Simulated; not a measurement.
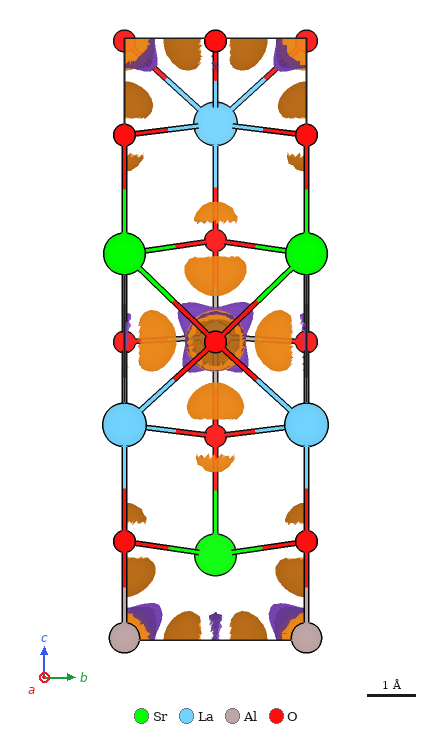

Figure 1: SrLaAlO4. Density of the crystal less the densities of its Al sublattice and of the rest (Sr, La and O), each computed alone with the atoms in place (the rest with spin, the Al sublattice without): orange surfaces at +0.05 and purple ones at −0.05 e/Å³, in the conventional cell seen along the a axis (the regions close to the nuclei are left out). Cores are masked to 1.0 Å (Sr), 1.0 Å (La), 0.8 Å (Al) and 0.6 Å (O).

Space group I4mm. The cell comes from a database of computed structures, not from a measurement.

Computed with DFT PBE, scalar-relativistic, plane waves, PAW.

In a PAW calculation such maps are meaningful between the atoms, not at the nuclei.

```cif
data_structure
_symmetry_space_group_name_H-M 'P 1'
_symmetry_Int_Tables_number 1
_cell_length_a 3.8017
_cell_length_b 3.8017
_cell_length_c 12.5725
_cell_angle_alpha 90.000
_cell_angle_beta 90.000
_cell_angle_gamma 90.000
_cell_volume 181.71
loop_
_atom_site_label
_atom_site_type_symbol
_atom_site_fract_x
_atom_site_fract_y
_atom_site_fract_z
_atom_site_occupancy
Sr1 Sr 0.50000 0.50000 0.14218 1
Sr2 Sr 0.00000 0.00000 0.64218 1
La1 La 0.00000 0.00000 0.35809 1
La2 La 0.50000 0.50000 0.85809 1
Al1 Al 0.00000 0.00000 0.00438 1
Al2 Al 0.50000 0.50000 0.50438 1
O1 O 0.50000 0.50000 0.33940 1
O2 O 0.00000 0.00000 0.83940 1
O3 O 0.00000 0.00000 0.16428 1
O4 O 0.50000 0.50000 0.66428 1
O5 O 0.00000 0.50000 0.49584 1
O6 O 0.50000 0.00000 0.99584 1
O7 O 0.50000 0.00000 0.49584 1
O8 O 0.00000 0.50000 0.99584 1
```

How does charge move when the Al sublattice is put in?

Over the whole cell, outside the masked cores, the largest gain lies at the edge of the masked core of O, and the largest loss lies at the edge of the masked core of Al.
About 0.9 e is rearranged for each Al atom.
By Bader's partition Al carries +2.54 e, so it gives electrons to the rest.

How much energy binds the Al sublattice to the rest, with both frozen?

E(crystal) − E(Al sublattice) − E(rest) is −13.1 eV for each Al atom (negative: bound). The references are the frozen sublattices, not the elements, so this isn't a formation energy. A moment in a sublattice run without spin would make it less negative.

Run times: 54 s (whole crystal), 81 s (the rest) and 4.5 s (sublattice Al), on 2 threads of Arm Neoverse N1, on a shared host.
